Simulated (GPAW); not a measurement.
# Optical response of CaS (Oldhamite)

Aim: the dielectric function of CaS (Oldhamite), and the optical constants that follow from it. The cell comes from an older database entry, whose edges can differ from later determinations, mostly by under a per cent.

Method: DFT, PBE, plane-wave PAW (GPAW data sets), scalar-relativistic, RPA, optical limit, in GPAW 26.7.0.

The database entry behind the starting cell differs from later determinations by our own check (0.1 to 0.3 % short, probably kX units), so it need not match the best structure at ambient conditions.

**1. The starting structure**

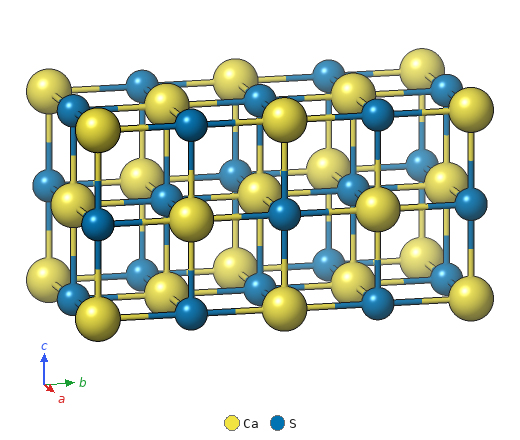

The cell as given, slightly off an axis (calcium yellow, sulfur blue). 1×2×1 cells are drawn. This picture shows the conventional cell, with its axes. Some periodic images of atoms are drawn too.

As a file:

```cif
data_structure
_symmetry_space_group_name_H-M 'P 1'
_symmetry_Int_Tables_number 1
_cell_length_a 4.0206
_cell_length_b 4.0206
_cell_length_c 4.0206
_cell_angle_alpha 60.000
_cell_angle_beta 60.000
_cell_angle_gamma 60.000
_cell_volume 45.96
loop_
_atom_site_label
_atom_site_type_symbol
_atom_site_fract_x
_atom_site_fract_y
_atom_site_fract_z
_atom_site_occupancy
Ca1 Ca 0.00000 0.00000 0.00000 1
S2 S 0.50000 0.50000 0.50000 1
```

**2. Bands for the response**

The response needs many more empty bands than the density does.

This step: DFT, PBE, plane-wave PAW (GPAW data sets), scalar-relativistic, bands at fixed density (GPAW 26.7.0).

The input, nscf.py:

```python
from ase.dft.bandgap import bandgap
from gpaw import GPAW, FermiDirac

calc = GPAW('gs.gpw').fixed_density(kpts={'size': (11, 11, 11), 'gamma': True}, nbands=49, convergence={'bands': 43},
                                    occupations=FermiDirac(0.001), txt='nscf.txt')
print('gap (eV)', bandgap(calc, output=None)[0])
print('direct gap (eV)', bandgap(calc, direct=True, output=None)[0])
print('top band over the Fermi level (eV)', min(calc.get_eigenvalues(kpt=k)[42] for k in range(len(calc.get_ibz_k_points()))) - calc.get_fermi_level())
calc.write('full.gpw', mode='all')
```

Command:

```sh
> OMP_NUM_THREADS=1 python nscf.py
```

Numbers of over 12 decimals in the logs are rounded to 6 here.

Log:

```text
Diagonalizing LCAO Hamiltonian
Converting LCAO to pw mode
convergence criteria:
- Maximum integral of absolute [eigenst]ate change: 4e-08 eV^2 / valence electron
maximum number of iterations: 150

SCF iterations
|iter     |      energy | eigst |  dens |
|iter:   1||             | +3.89 |       |
|iter:   2||             | +2.51 |       |
|iter:   3||             | +1.42 |       |
|iter:   4||             | +0.06 |       |
|iter:   5||             | -1.10 |       |
|iter:   6||             | -2.16 |       |
|iter:   7||             | -3.06 |       |
|iter:   8||             | -3.99 |       |
|iter:   9||             | -4.73 |       |
|iter:  10||             | -5.40 |       |
|iter:  11||             | -5.97 |       |
|iter:  12||             | -6.48 |       |
|iter:  13||             | -6.79 |       |
|iter:  14||             | -7.08 |       |
|iter:  15||             | -7.35 |       |
|iter:  16||             | -7.60c|       |
SCF steps: 16
  __  _  _
 | _ |_)|_||  |
 |__||  | ||/\| - 26.7.0

Versions:
  Python: 3.12.14
  ASE:    3.29.0
  Numpy:  2.5.5
  Scipy:  1.18.1
  Libxc:  7.0.0

Input parameters:
  mode=PW(ecut=500.0),
  convergence={'bands': 43},
  gpts=array([21, 21, 21]),
  kpts=MonkhorstPack(size=(11, 11, 11), gamma=True),
  maxiter=150,
  nbands=49,
  occupations=Occupations(name='fermi-dirac', width=0.001, fixmagmom=False),
  parallel={},
  xc=XC(name='PBE')

--- standard output ---
gap (eV) 2.400317
direct gap (eV) 3.203351
top band over the Fermi level (eV) 36.877943
```

Elapsed: 91 s, on 1 thread of Arm Neoverse V1, shared host; peak memory 0.2 GiB.

Read-outs, printed or worked out from the files:

```
gap on the k-mesh      : 2.400 eV
direct gap on the mesh : 3.203 eV
```

**3. Dielectric function, RPA**

Transitions between filled and empty bands, summed over the zone, give the optical response, so mesh, band count and broadening shape it.

The induced potential is part of this response.

This step: DFT, PBE, plane-wave PAW (GPAW data sets), scalar-relativistic, RPA, optical limit (GPAW 26.7.0).

The input, df.py:

```python
from gpaw.response.df import DielectricFunction

df = DielectricFunction('full.gpw', frequencies={'type': 'nonlinear', 'domega0': 0.03, 'omega2': 8},
                        ecut=50,
                        eta=0.15,
                        nbands=43,
                        txt='df.txt')
for direction in ['x']:
    df.get_dielectric_function(xc='RPA', direction=direction, filename=f'df_{direction}.csv')
```

Command:

```sh
> OMP_NUM_THREADS=1 python df.py
```

Log:

```text
Using integrator: PointIntegrator
NonLinearFrequencyDescriptor(from 0.000 to 81.130 eV, 521 points)
Nonperiodic BCs:  [False False False]
Using integrator: PointIntegrator
NonLinearFrequencyDescriptor(from 0.000 to 81.130 eV, 521 points)
Nonperiodic BCs:  [False False False]

Calculating chi0 body with:
    Ground state adapter containing:
    Number of spins: 1
    Number of kpoints: 1331
    Number of irreducible kpoints: 56
    Number of completely occupied states: 8
    Number of partially occupied states: 8

    Linear response parametrization:
    q_c: [0.0, 0.0, 0.0]
    Number of frequency points: 521
    Planewave cutoff: 50.0
    Number of bands: 43
    Number of planewaves: 27
    Broadening (eta): 0.15

Integrating chi0 body.

Symmetries of q_c:
    Direct symmetries (Uq -> q): 48
    Indirect symmetries (TUq -> q): 0
In total 48 allowed symmetries.

56 groups of equivalent kpoints. 95.792637% reduction.

Integral kind: spectral function

Calculating chi0 optical extensions with:
    Ground state adapter containing:
    Number of spins: 1
    Number of kpoints: 1331
    Number of irreducible kpoints: 56
    Number of completely occupied states: 8
    Number of partially occupied states: 8

    Linear response parametrization:
    Number of frequency points: 521
    Planewave cutoff: 50.0
    Number of bands: 43
    Number of planewaves: 27
    Broadening (eta): 0.15
Integrating chi0 head and wings.

Symmetries of q_c:
    Direct symmetries (Uq -> q): 48
    Indirect symmetries (TUq -> q): 0
In total 48 allowed symmetries.

56 groups of equivalent kpoints. 95.792637% reduction.

Integral kind: spectral function wings
```

The job ended after 11 s (1 thread; peak memory 0.22 GiB).

Read-outs, printed or worked out from the files:

- electronic dielectric constant ε∞, mean over x, y and z (by symmetry where fewer were run): 4.694
- main peak of Im epsilon, first axis: 5.928 eV

Values under the direct gap are tails of Lorentzian lines. The Im ε, E ∥ x by photon energy; read off at these points:

```csv
photon energy (eV),"Im ε, E ∥ x"
0.00,0
0.50,0.0162
1.00,0.0347
1.50,0.0589
2.00,0.0961
2.50,0.170
3.00,0.456
3.50,1.83
4.00,3.09
4.50,4.08
5.00,5.12
5.32,5.51
5.50,4.93
5.92,6.58
6.00,6.49
6.50,6.16
6.60,6.35
7.00,5.42
7.44,6.12
7.50,6.01
8.00,4.66
8.50,3.74
9.00,2.80
9.50,1.88
10.00,1.37
10.50,1.33
11.00,1.29
11.50,1.58
12.00,1.85
12.18,1.90
12.50,1.68
13.00,1.19
13.50,0.990
```

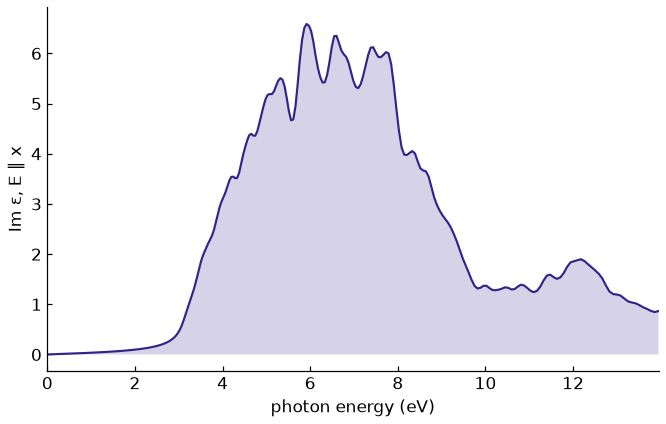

Im ε, E ∥ x, plotted against photon energy.

Table of Re ε, E ∥ x by photon energy:

```csv
photon energy (eV),"Re ε, E ∥ x"
0,4.69
1,4.80
2,5.21
3,6.44
4,6.82
5,5.56
6,3.24
7,1.35
8,-1.41
9,-1.24
10,-0.393
11,0.197
12,0.349
13,-0.143
```

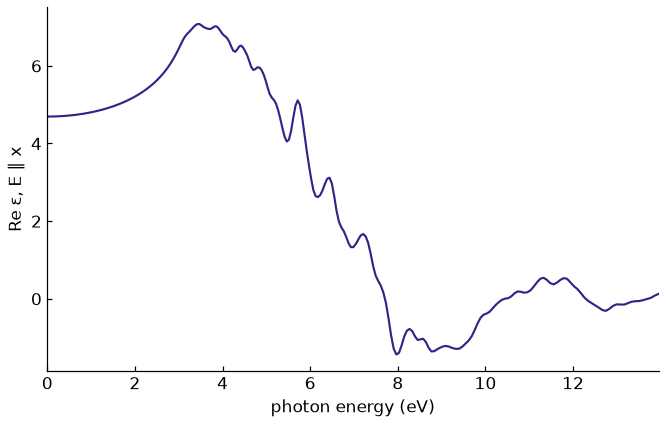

Re ε, E ∥ x against photon energy.

Values under the direct gap are tails of Lorentzian lines. Loss function −Im 1/ε at q → 0, E ∥ x against energy loss; read off at these points:

```csv
energy loss (eV),"loss function −Im 1/ε at q → 0, E ∥ x"
0.00,0
0.50,7.3e-4
1.00,0.00151
1.50,0.00240
2.00,0.00354
2.50,0.00535
3.00,0.0109
3.50,0.0344
4.00,0.0551
4.50,0.0707
5.00,0.0897
5.50,0.120
6.00,0.123
6.50,0.132
7.00,0.174
7.50,0.165
8.00,0.197
8.50,0.248
9.00,0.298
9.50,0.378
10.00,0.675
10.31,0.770
10.50,0.751
11.00,0.757
11.50,0.597
12.00,0.521
12.50,0.589
13.00,0.825
13.50,1.01
13.86,1.17
```

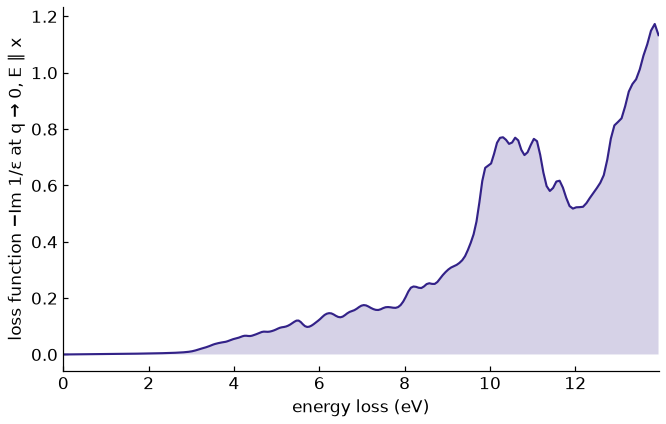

Loss function −Im 1/ε at q → 0, E ∥ x, plotted against energy loss.

The reflectivity at normal incidence, E ∥ x has structure finer than the step of the table below, so its rows give means over 0.5 eV, whole bins alone (the curve runs from 0 to 14.0 eV). Peaks (eV: height): 7.97: 38.5, 9.48: 38.7, 12.75: 23.9.

Table of reflectivity at normal incidence, E ∥ x by photon energy; means over each step:

```csv
photon energy (eV),"reflectivity at normal incidence, E ∥ x (%)"
0.5,13.7
1.0,14.0
1.5,14.5
2.0,15.3
2.5,16.6
3.0,19.0
3.5,21.3
4.0,22.6
4.5,23.5
5.0,24.8
5.5,24.5
6.0,27.7
6.5,27.5
7.0,28.0
7.5,31.6
8.0,36.2
8.5,34.5
9.0,36.4
9.5,37.8
10.0,26.3
10.5,17.2
11.0,13.4
11.5,12.3
12.0,15.3
12.5,21.4
13.0,21.3
13.5,18.4
```

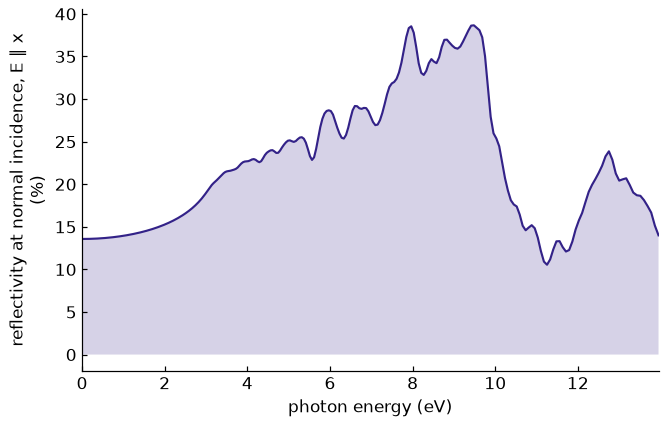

Reflectivity at normal incidence, E ∥ x against photon energy.

The refractive index n and extinction k by photon energy:

```csv
photon energy (eV),n,k
0,2.17,0
1,2.19,0.00792
2,2.28,0.0211
3,2.54,0.0897
4,2.68,0.578
5,2.56,1.00
6,2.29,1.42
7,1.86,1.46
8,1.31,1.77
9,0.954,1.47
10,0.718,0.953
11,0.867,0.744
12,1.06,0.877
13,0.728,0.821
```

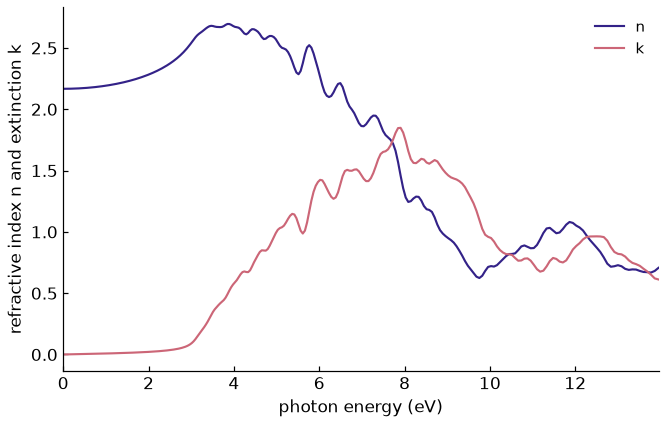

Refractive index n and extinction k against photon energy.

Optical constants at common wavelengths, from n + ik = √ε:

```csv
wavelength (nm),n,k,R (%),1/α
1550,2.18,0.006,13.8,20 µm
633,2.28,0.020,15.2,2.5 µm
450,2.44,0.052,17.6,694 nm
405,2.57,0.109,19.4,294 nm
365,2.67,0.275,21.2,106 nm
308,2.67,0.588,22.7,42 nm
248,2.56,1.000,25.1,20 nm
```

Below the direct gap, k and the depth come from the tails of the Lorentzian lines, not from transitions.

Rows near the edge hang on the gap, which this functional as a rule makes too small, and phonon-assisted absorption is left out.

**4. Summary of results**

| Quantity | Value |
| --- | --- |
| electronic dielectric constant ε∞, mean over x, y and z (by symmetry where fewer were run) (RPA) | 4.69 |
| main peak of Im epsilon, first axis | 5.93 eV |

**Reading.** At this level (PBE, RPA) CaS has ε∞ = 4.69 and n = 2.18 at 1550 nm, and Im ε peaks at 5.9 eV. On the mesh the gap is 2.40 eV and the least direct gap 3.20 eV, so on this mesh the band edges lie at different points. Local fields change the static value along x from 5.40 to 4.69 (-13 %). Distinct maxima of Im ε, read by a parabola through the highest points, lie at 5.33 eV (5.5), 5.93 eV (6.6), 6.58 eV (6.4) and 7.41 eV (6.1). Excitons and phonon-assisted transitions are missing; PBE gaps are as a rule too small, which pulls the onset down and ε∞ up. The sum runs over mesh points, so small or evenly spaced maxima can still be ripples of the mesh.

[Machine, clock and banner lines and Python warnings are left out of the logs.]

[Logs are printed without paths, hosts, clocks, repeated set-up lines and the standing remarks that a program may print on its own settings, such as how far it seeks lower states.]

[Hosts, paths, dates, database ids (printed as entryN), source tags and the programs' standing remarks are cut or masked in the printed files.]
